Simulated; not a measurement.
# The substitutional impurity Sb_Ba in BaBr2 (Pnma) at charge +1

Wanted: the geometry of Sb_Ba at charge +1 in BaBr2 (Pnma), and the states that it brings. We take a cell of 72 host atoms with 1 Ba taken out and 1 Sb put in.

Method: plane-wave PAW DFT, PBEsol; relaxation and single points of a defect supercell at fixed charge in a uniform background.

## Step 1: The starting structure

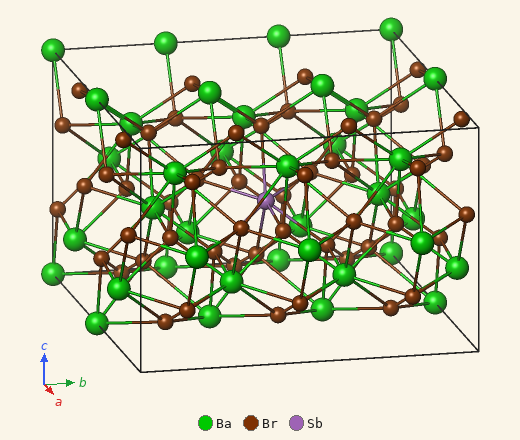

The cell as given, slightly off an axis (barium green, bromine brown, antimony purple). Some periodic images of atoms are drawn too.

The cell holds 72 atoms: 23 Ba, 48 Br and 1 Sb. Its edges and angles: a = 16.302 Å, b = 14.718 Å, c = 9.828 Å, α = 90.0°, β = 90.0°, γ = 90.0°. It derives from BaBr2 (space group Pnma). Nearest the centre at fractional (0.374, 0.417, 0.618): Sb15 at 0.00 Å, Br22 at 3.18 Å, Br23 at 3.20 Å, Br11 at 3.20 Å, Br60 at 3.26 Å, Br19 at 3.34 Å, Br8 at 3.36 Å, Br20 at 3.36 Å. The cell carries charge +1.

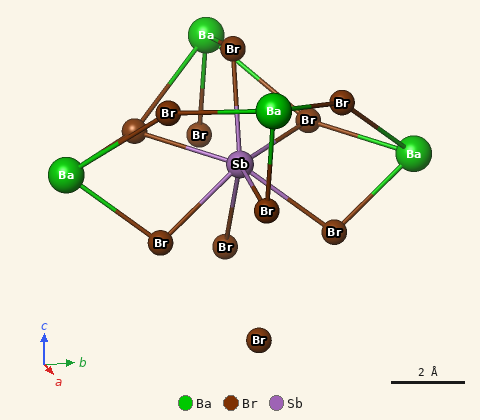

The atoms within 5 Å of the centre. Bonds to atoms that aren't drawn are left out.

Screening for the image-charge correction: ε∞ = (3.83, 3.85, 3.88), ε0 = (11.30, 10.17, 11.19), from a response run on this crystal (DFPT, PBEsol) at that run's own cell.

The cell's shortest repeat is 9.8 Å.

## Step 2: Relaxing the atoms, PBEsol

Random displacements of about 0.05 Å break the site symmetry at the start, so that the relaxation can reach a distorted minimum if there is one. Forces are taken at one point at (¼, ¼, ¼). The cell holds 1 electron fewer than the neutral one, with a uniform background that keeps it neutral on the whole.

The input, qp1.relax/input.yaml:

```yaml
crystal:
  lattice:
    - [16.3017604, 0.0, 0.0]
    - [0.0, 14.71759611, 0.0]
    - [0.0, 0.0, 9.8277446]
  atoms:
    - { symbol: Ba, position: [0.12374209, 0.08333333, 0.88239027] }
    - { symbol: Ba, position: [0.37625791, 0.25, 0.11760973] }
    - { symbol: Ba, position: [0.37374209, 0.08333333, 0.61760973] }
    - { symbol: Ba, position: [0.12625791, 0.25, 0.38239027] }
    - { symbol: Br, position: [0.01393874, 0.08333333, 0.16917777] }
    - { symbol: Br, position: [0.48606126, 0.25, 0.83082223] }
    - { symbol: Br, position: [0.26393874, 0.08333333, 0.33082223] }
    - { symbol: Br, position: [0.23606126, 0.25, 0.66917777] }
    - { symbol: Br, position: [0.17851217, 0.25, 0.07022943] }
    - { symbol: Br, position: [0.32148783, 0.08333333, 0.92977057] }
    - { symbol: Br, position: [0.42851217, 0.25, 0.42977057] }
    - { symbol: Br, position: [0.07148783, 0.08333333, 0.57022943] }
    - { symbol: Ba, position: [0.12374209, 0.41666667, 0.88239027] }
    - { symbol: Ba, position: [0.37625791, 0.58333333, 0.11760973] }
    - { symbol: Sb, position: [0.37374209, 0.41666667, 0.61760973] }
    - { symbol: Ba, position: [0.12625791, 0.58333333, 0.38239027] }
    - { symbol: Br, position: [0.01393874, 0.41666667, 0.16917777] }
    - { symbol: Br, position: [0.48606126, 0.58333333, 0.83082223] }
    - { symbol: Br, position: [0.26393874, 0.41666667, 0.33082223] }
    - { symbol: Br, position: [0.23606126, 0.58333333, 0.66917777] }
    - { symbol: Br, position: [0.17851217, 0.58333333, 0.07022943] }
    - { symbol: Br, position: [0.32148783, 0.41666667, 0.92977057] }
    - { symbol: Br, position: [0.42851217, 0.58333333, 0.42977057] }
    - { symbol: Br, position: [0.07148783, 0.41666667, 0.57022943] }
    - { symbol: Ba, position: [0.12374209, 0.75, 0.88239027] }
    - { symbol: Ba, position: [0.37625791, 0.91666667, 0.11760973] }
    - { symbol: Ba, position: [0.37374209, 0.75, 0.61760973] }
    - { symbol: Ba, position: [0.12625791, 0.91666667, 0.38239027] }
    - { symbol: Br, position: [0.01393874, 0.75, 0.16917777] }
    - { symbol: Br, position: [0.48606126, 0.91666667, 0.83082223] }
    - { symbol: Br, position: [0.26393874, 0.75, 0.33082223] }
    - { symbol: Br, position: [0.23606126, 0.91666667, 0.66917777] }
    - { symbol: Br, position: [0.17851217, 0.91666667, 0.07022943] }
    - { symbol: Br, position: [0.32148783, 0.75, 0.92977057] }
    - { symbol: Br, position: [0.42851217, 0.91666667, 0.42977057] }
    - { symbol: Br, position: [0.07148783, 0.75, 0.57022943] }
    - { symbol: Ba, position: [0.62374209, 0.08333333, 0.88239027] }
    - { symbol: Ba, position: [0.87625791, 0.25, 0.11760973] }
    - { symbol: Ba, position: [0.87374209, 0.08333333, 0.61760973] }
    - { symbol: Ba, position: [0.62625791, 0.25, 0.38239027] }
    - { symbol: Br, position: [0.51393874, 0.08333333, 0.16917777] }
    - { symbol: Br, position: [0.98606126, 0.25, 0.83082223] }
    - { symbol: Br, position: [0.76393874, 0.08333333, 0.33082223] }
    - { symbol: Br, position: [0.73606126, 0.25, 0.66917777] }
    - { symbol: Br, position: [0.67851217, 0.25, 0.07022943] }
    - { symbol: Br, position: [0.82148783, 0.08333333, 0.92977057] }
    - { symbol: Br, position: [0.92851217, 0.25, 0.42977057] }
    - { symbol: Br, position: [0.57148783, 0.08333333, 0.57022943] }
    - { symbol: Ba, position: [0.62374209, 0.41666667, 0.88239027] }
    - { symbol: Ba, position: [0.87625791, 0.58333333, 0.11760973] }
    - { symbol: Ba, position: [0.87374209, 0.41666667, 0.61760973] }
    - { symbol: Ba, position: [0.62625791, 0.58333333, 0.38239027] }
    - { symbol: Br, position: [0.51393874, 0.41666667, 0.16917777] }
    - { symbol: Br, position: [0.98606126, 0.58333333, 0.83082223] }
    - { symbol: Br, position: [0.76393874, 0.41666667, 0.33082223] }
    - { symbol: Br, position: [0.73606126, 0.58333333, 0.66917777] }
    - { symbol: Br, position: [0.67851217, 0.58333333, 0.07022943] }
    - { symbol: Br, position: [0.82148783, 0.41666667, 0.92977057] }
    - { symbol: Br, position: [0.92851217, 0.58333333, 0.42977057] }
    - { symbol: Br, position: [0.57148783, 0.41666667, 0.57022943] }
    - { symbol: Ba, position: [0.62374209, 0.75, 0.88239027] }
    - { symbol: Ba, position: [0.87625791, 0.91666667, 0.11760973] }
    - { symbol: Ba, position: [0.87374209, 0.75, 0.61760973] }
    - { symbol: Ba, position: [0.62625791, 0.91666667, 0.38239027] }
    - { symbol: Br, position: [0.51393874, 0.75, 0.16917777] }
    - { symbol: Br, position: [0.98606126, 0.91666667, 0.83082223] }
    - { symbol: Br, position: [0.76393874, 0.75, 0.33082223] }
    - { symbol: Br, position: [0.73606126, 0.91666667, 0.66917777] }
    - { symbol: Br, position: [0.67851217, 0.91666667, 0.07022943] }
    - { symbol: Br, position: [0.82148783, 0.75, 0.92977057] }
    - { symbol: Br, position: [0.92851217, 0.91666667, 0.42977057] }
    - { symbol: Br, position: [0.57148783, 0.75, 0.57022943] }
  host:
    repeats: [2, 3, 1]
    atoms:
      - { symbol: Ba, position: [0.24748418, 0.25, 0.88239027] }
      - { symbol: Ba, position: [0.75251582, 0.75, 0.11760973] }
      # ... 10 more atoms of the perfect host
total_charge: 1
basis:
  ecutwfc: 420
  xc_grid: 2
hamiltonian:
  xc: pbesol
  pseudopotentials: { kind: paw, paw: { folder: soft_1 }, xc_functional: pbe }
kpoints:
  mp_grid: { grid: [1, 1, 1], shift: [0.25, 0.25, 0.25] }
scf:
  occupations: { method: fixed }
  max_iter: 60
output:
  forces: true
  charged_corrections:
    epsilon: [3.83, 3.85, 3.88]
    static_epsilon: [11.3, 10.17, 11.19]
    defect_position: [0.373742, 0.416667, 0.61761]
relax:
  f_tol: 0.02
  max_steps: 80
  random_displacement: { amplitude: 0.05, seed: 8275 }
checkpoint:
  write: "../qp1.relax.run"
  compress: false
  write_wavefunctions: true
  write_every: 100000
```

Started as:

```sh
dft run input.yaml --threads 4 --pin off --max-ram 15073MiB --backend cpu --events-out ev --progress --plain --runs-dir out
```

Numbers of over 12 decimals in the logs are rounded to 6 here.

What it wrote:

```text
[... repeated set-up lines and file paths are left out, and long positions are rounded to six places ...]
Engine: dft, aarch64-unknown-linux-gnu
Pseudopotentials: kind: paw
Pseudopotential: Ba, paw, valence charge 10, recommended cutoff 420 eV (normal), soft_1/Ba.paw
Pseudopotential: Br, paw, valence charge 7, recommended cutoff 420 eV (normal), soft_1/Br.paw
Pseudopotential: Sb, paw, valence charge 15, recommended cutoff 420 eV (normal), soft_1/Sb.paw
Functional definition: PBEsol
  exchange = pbesol_x
  correlation = pbesol_c
Crystal: 72 atoms, lattice volume = 2357.899 Å³
Basis set: ecut = 420 eV, 46151 PW (Γ), exchange–correlation on 240×200×144 points (8 copies of the dense FFT grid, shifted against one another)
Bands: 362, of which v1, the nominal top of the filled ones, is band 290 counted from 1 (289 counted from 0)
Symmetry: 1 space group operations
k-points: 1
Non-local potential: Ba, projectors of the file, l = 0: 3, l = 1: 2, l = 2: 2, l = 3: 2
Non-local potential: Br, projectors of the file, l = 0: 2, l = 1: 2, l = 2: 2
Non-local potential: Sb, projectors of the file, l = 0: 2, l = 1: 2, l = 2: 2, l = 3: 1
PAW form: soft (Blöchl's): semilocal exchange-correlation on the pseudo side does not see the compensation charge
PAW frozen core: Ba, regenerated for the run's functional, and the local potential with it (the file was generated under x = pbe(κ = 0.804, μ = 0.219515), c = pbe(β = 0.066725))
PAW frozen core: Br, regenerated for the run's functional, and the local potential with it (the file was generated under x = pbe(κ = 0.804, μ = 0.219515), c = pbe(β = 0.066725))
PAW frozen core: Sb, regenerated for the run's functional, and the local potential with it (the file was generated under x = pbe(κ = 0.804, μ = 0.219515), c = pbe(β = 0.066725))
PAW one-centre angular grid: Ba, 194 points (default); XC on 64 Gauss nodes
PAW one-centre angular grid: Br, 110 points (default); XC on 64 Gauss nodes
PAW one-centre angular grid: Sb, 590 points (default); XC on 64 Gauss nodes
Initial density: superposition of atomic densities (chi_scale 0.1, normalization cell, long waves kept (reshape's long-wave potential 0.37 eV rms))
Initial wavefunctions: pseudopotential atomic-orbital guess
Functional: x = pbesol(κ = 0.804, μ = 0.123457), c = pbesol(β = 0.046)
SCF iter   1: F=—  HF=-272800.077663 eV  |F-HF|=—  |Δ(HF+E_count)|=         —  Δρ=3.58e-2  dr2=1.10e2  ethr=3.10e-3  ⟨swp⟩=7.0  Hψ=1478  notcnv=0  defer=67
preconditioner: auto → Resta (q_TF=auto, 2.160 Å⁻¹)  ε∞=3.5  [insulator: Δε(μ)=1.934 eV  Ē_g=11.019 eV  n_scr=410 (ndim 8)  ℏωp=17.5 eV  f_vac=0.000  ε∞_Penn≈3.5]
SCF iter   2: F=—  HF=-272769.178810 eV  |F-HF|=—  |Δ(HF+E_count)|=    3.09e1  Δρ=1.35e-2  dr2=1.42e1  ethr=3.10e-3  ⟨swp⟩=4.0  Hψ=610  notcnv=0  defer=69
SCF iter   3: F=—  HF=-272763.888406 eV  |F-HF|=—  |Δ(HF+E_count)|=    5.29e0  Δρ=4.99e-3  dr2=1.35e0  ethr=2.45e-3  ⟨swp⟩=3.0  Hψ=819  notcnv=0  defer=69
SCF iter   4: F=—  HF=-272763.546221 eV  |F-HF|=—  |Δ(HF+E_count)|=   3.42e-1  Δρ=1.77e-3  dr2=1.69e-1  ethr=2.32e-4  ⟨swp⟩=3.0  Hψ=605  notcnv=0  defer=70
SCF iter   5: F=—  HF=-272763.535443 eV  |F-HF|=—  |Δ(HF+E_count)|=   1.08e-2  Δρ=5.81e-4  dr2=1.89e-2  ethr=2.91e-5  ⟨swp⟩=3.0  Hψ=588  notcnv=0  defer=70
SCF iter   6: F=—  HF=-272763.539461 eV  |F-HF|=—  |Δ(HF+E_count)|=   4.02e-3  Δρ=2.05e-4  dr2=1.78e-3  ethr=3.26e-6  ⟨swp⟩=3.0  Hψ=588  notcnv=0  defer=70
SCF iter   7: F=—  HF=-272763.539843 eV  |F-HF|=—  |Δ(HF+E_count)|=   3.82e-4  Δρ=5.09e-5  dr2=1.02e-4  ethr=3.07e-7  ⟨swp⟩=2.0  Hψ=652  notcnv=0  defer=70
SCF iter   8: F=—  HF=-272763.539970 eV  |F-HF|=—  |Δ(HF+E_count)|=   1.27e-4  Δρ=1.44e-5  dr2=1.02e-5  ethr=1.76e-8  ⟨swp⟩=2.0  Hψ=553  notcnv=0  defer=70
SCF iter   9: F=-272763.539974 eV  HF=-272763.539975 eV  |F-HF|=4.91e-7  |Δ(HF+E_count)|=   4.79e-6  Δρ=5.16e-6  dr2=1.43e-6  ethr=1.72e-9  ⟨swp⟩=4.0  Hψ=1067  notcnv=0
SCF 1 converged in 9 iterations: F = -272763.539974 eV  dr2 = 1.43e-6
  greatest PAW one-centre occupation: 0.996 electrons in one spin orbital (limit 2), on the Sb atom at site 14 (counted from 0), in its partial waves of l = 2
relax step   1: F+E_penalty+E_count = -272763.53997437 eV  Δ(F+E_penalty+E_count) = +0.000e0 eV  max|allowed force component| = 7.529e-1 eV/Å  Δτ_max = 0.0000 Å  (9 SCF iters, dr2 threshold 1.00e-5 eV, accepted)
[... the SCF cycles and remarks between the steps are left out from here to the last step ...]
relax step   2: F+E_penalty+E_count = -272764.60318527 eV  Δ(F+E_penalty+E_count) = -1.063e0 eV  max|allowed force component| = 5.080e-1 eV/Å  Δτ_max = 0.1970 Å  (5 SCF iters, dr2 threshold 3.54e-5 eV, accepted)
relax step   3: F+E_penalty+E_count = -272764.89823060 eV  Δ(F+E_penalty+E_count) = -2.950e-1 eV  max|allowed force component| = 2.923e-1 eV/Å  Δτ_max = 0.1949 Å  (6 SCF iters, dr2 threshold 1.61e-5 eV, accepted)
relax step   4: F+E_penalty+E_count = -272765.03845898 eV  Δ(F+E_penalty+E_count) = -1.402e-1 eV  max|allowed force component| = 1.678e-1 eV/Å  Δτ_max = 0.1081 Å  (5 SCF iters, dr2 threshold 2.83e-5 eV, accepted)
relax step   5: F+E_penalty+E_count = -272765.11269295 eV  Δ(F+E_penalty+E_count) = -7.423e-2 eV  max|allowed force component| = 4.825e-1 eV/Å  Δτ_max = 0.2000 Å  (6 SCF iters, dr2 threshold 9.28e-6 eV, accepted)
relax step   6: F+E_penalty+E_count = -272765.16271436 eV  Δ(F+E_penalty+E_count) = -5.002e-2 eV  max|allowed force component| = 1.103e-1 eV/Å  Δτ_max = 0.1065 Å  (4 SCF iters, dr2 threshold 7.67e-5 eV, accepted)
relax step   7: F+E_penalty+E_count = -272765.17420003 eV  Δ(F+E_penalty+E_count) = -1.149e-2 eV  max|allowed force component| = 4.960e-2 eV/Å  Δτ_max = 0.0566 Å  (6 SCF iters, dr2 threshold 7.60e-7 eV, accepted)
relax step   8: F+E_penalty+E_count = -272765.17617039 eV  Δ(F+E_penalty+E_count) = -1.970e-3 eV  max|allowed force component| = 4.819e-2 eV/Å  Δτ_max = 0.0750 Å  (6 SCF iters, accepted)
relax step   9: F+E_penalty+E_count = -272765.17729067 eV  Δ(F+E_penalty+E_count) = -1.120e-3 eV  max|allowed force component| = 2.104e-2 eV/Å  Δτ_max = 0.0344 Å  (6 SCF iters, dr2 threshold 4.69e-7 eV, accepted)
relax step  10: F+E_penalty+E_count = -272765.17774572 eV  Δ(F+E_penalty+E_count) = -4.550e-4 eV  max|allowed force component| = 3.843e-2 eV/Å  Δτ_max = 0.0160 Å  (5 SCF iters, accepted)
SCF iter   1: F=—  HF=-272765.180093 eV  |F-HF|=—  |Δ(HF+E_count)|=         —  Δρ=2.28e-4  dr2=3.32e-3  ethr=2.32e-6  ⟨swp⟩=6.0  Hψ=935  notcnv=0  defer=70
SCF iter   2: F=—  HF=-272765.179263 eV  |F-HF|=—  |Δ(HF+E_count)|=   8.30e-4  Δρ=1.06e-4  dr2=5.39e-4  ethr=5.73e-7  ⟨swp⟩=3.0  Hψ=650  notcnv=0  defer=70
SCF iter   3: F=—  HF=-272765.179140 eV  |F-HF|=—  |Δ(HF+E_count)|=   1.23e-4  Δρ=2.77e-5  dr2=2.80e-5  ethr=9.30e-8  ⟨swp⟩=2.0  Hψ=507  notcnv=0  defer=69
SCF iter   4: F=—  HF=-272765.178429 eV  |F-HF|=—  |Δ(HF+E_count)|=   7.11e-4  Δρ=7.19e-6  dr2=1.70e-6  ethr=4.82e-9  ⟨swp⟩=2.0  Hψ=555  notcnv=0  defer=68
SCF iter   5: F=-272765.178430 eV  HF=-272765.178430 eV  |F-HF|=6.04e-8  |Δ(HF+E_count)|=   3.77e-7  Δρ=1.79e-6  dr2=8.39e-8  ethr=1.72e-11  ⟨swp⟩=3.0  Hψ=1525  notcnv=0
SCF 11 converged in 5 iterations: F = -272765.178430 eV  dr2 = 8.39e-8
relax step  11: F+E_penalty+E_count = -272765.17842964 eV  Δ(F+E_penalty+E_count) = -6.839e-4 eV  max|allowed force component| = 1.075e-2 eV/Å  Δτ_max = 0.0114 Å  (5 SCF iters, accepted)
NSCF: frozen V_eff on 1 k-points
the band table was solved once a step of the walk had ended and its energy, with any forces and stress, was formed, with the checks that follow a solve (1738 applications of the Hamiltonian). They found nothing against the state; [...]
SCF converged after 5 iterations
Free energy (F): -272765.178430 eV
Harris-Foulkes:  -272765.178430 eV  (|F-HF|=6.04e-8)
Internal energy: -272765.178430 eV  (E = F + TS)
E sigma→0 (E₀):  -272765.178430 eV
Fermi energy:    4.380277 eV
--- Per-component energies (eV) ---
  E_band       = -2032.724620
  E_kinetic    = 10158.765220
  E_local      = -17900.019731  (includes V_loc(G=0)·N_el)
  E_nonlocal   = 5046.058687
  E_hartree    = 5276.108706
  E_xc         = -13995.083306
  E_vxc        = -8299.453125  (∫ρ·V_xc dr)
  E_paw        = -230905.713097  (= ΣΔE_a)
  E_vpaw       = -1590.291500  (= ΣTr[D̂ρ^β])
  E_aug_tail   = 0.000016  (compensation charges beyond the density's cutoff)
  E_ewald      = -30453.538846
  E_core_change = 8.243921  (= ΣΔE_core)
  E_smearing   = -0.000000  (= −TS)
  E_closure    = -0.000000  (closes the sum)
  E_deformation_potential = 12.670099  (in the stress; not in F)
  Σ components = -272765.178430   (vs F -272765.178430, Δ=0.00e0)
--- Forces (eV/Å), atoms counted from 1 ---
  atom   1  Ba    -0.00056387    -0.00201827     0.00048210
  atom   2  Ba    -0.00004929     0.00132593     0.00039453
  [... 3 atoms left out ...]
  atom   6  Br     0.00131367    -0.00385964     0.00112671
  [... 1 atom left out ...]
  atom   8  Br    -0.00166168     0.00271719    -0.00307959
  [... 2 atoms left out ...]
  atom  11  Br    -0.00271123     0.00045052    -0.00077488
  [... 3 atoms left out ...]
  atom  15  Sb    -0.00378842    -0.00165628     0.01075361
  [... 2 atoms left out ...]
  atom  18  Br     0.00159958     0.00327484     0.00169046
  atom  19  Br     0.00050859     0.00168648     0.00114673
  atom  20  Br    -0.00188377    -0.00088083    -0.00410102
  [... 1 atom left out ...]
  atom  22  Br     0.00205653    -0.00135491    -0.00086780
  atom  23  Br    -0.00144068    -0.00129887    -0.00028931
  [... 36 atoms left out ...]
  atom  60  Br     0.00061176    -0.00022464     0.00018817
  [... 12 atoms left out ...]
  max |Σ_I F_I| component: 3.58e-5 eV/Å
--- Charged-cell corrections in eV (Makov–Payne, q = +1.000 e, ε = [11.300, 10.170, 11.190]) ---
  F (periodic)     = -272765.178430  (uncorrected; the corrections below are reported, never added to it)
  E_corr1          = +0.129726  (monopole, q²α_M/2ε̄L, of the cell on which ε is isotropic)
  F Makov-Payne    = -272765.048703  (F + E_corr1; no measured alignment; for a localised charge, not one spread in a band: unchecked)
  no potential alignment in this run, which stands beside a crystal: run the host's input off dft write-host-input, and read the two finished runs by dft place-levels (neither reads a slab, a wire or a sheet, whose cell leaves a vacuum)
--- Band table (eV) ---
  k-point 0: bands = ["-24.5423", "-24.5401", "-24.5394", "-24.5325", [... 354 left out ...] "10.6842", "10.7109", "10.7368", "10.7515"]
--- Relaxed structure (11 steps of the walk, 11 accepted, 0 SCFs on fresh bases) ---
  F+E_penalty+E_count = -272765.17842964 eV   max|allowed force component| = 1.075e-2 eV/Å
  atoms:
    - { symbol: Ba, position: [0.116997, 0.081615, 0.901625] }
    - { symbol: Ba, position: [0.382240, 0.249636, 0.101767] }
    [... 3 atoms left out ...]
    - { symbol: Br, position: [0.490407, 0.238087, 0.828467] }
    [... 1 atom left out ...]
    - { symbol: Br, position: [0.245417, 0.277106, 0.642825] }
    [... 2 atoms left out ...]
    - { symbol: Br, position: [0.424171, 0.261634, 0.429096] }
    [... 3 atoms left out ...]
    - { symbol: Sb, position: [0.353848, 0.416726, 0.567780] }
    [... 2 atoms left out ...]
    - { symbol: Br, position: [0.490428, 0.595415, 0.828409] }
    - { symbol: Br, position: [0.266749, 0.416607, 0.331684] }
    - { symbol: Br, position: [0.245359, 0.556243, 0.642756] }
    [... 1 atom left out ...]
    - { symbol: Br, position: [0.334881, 0.416778, 0.898102] }
    - { symbol: Br, position: [0.424063, 0.571736, 0.429033] }
    [... 36 atoms left out ...]
    - { symbol: Br, position: [0.562056, 0.416689, 0.572507] }
    [... 12 atoms left out ...]
```

The job ended after 5.6 min (4 threads of Arm Neoverse V2, shared host; peak memory 4.5 GiB).

(Part 1 of 2 ends here.)

[Logs are printed without paths, hosts, clocks, repeated set-up lines and the standing remarks that a program may print on its own settings, such as how far it seeks lower states.]

[Hosts, paths, dates, database ids (printed as entryN), source tags and the programs' standing remarks are cut or masked in the printed files.]

[A defect's name tells the site on which it was built; relaxed atoms can leave that site.]

[For some hosts the program warned that the k-mesh of the response run may be too coarse for force constants and the static dielectric constant; such warnings are not shown here.]
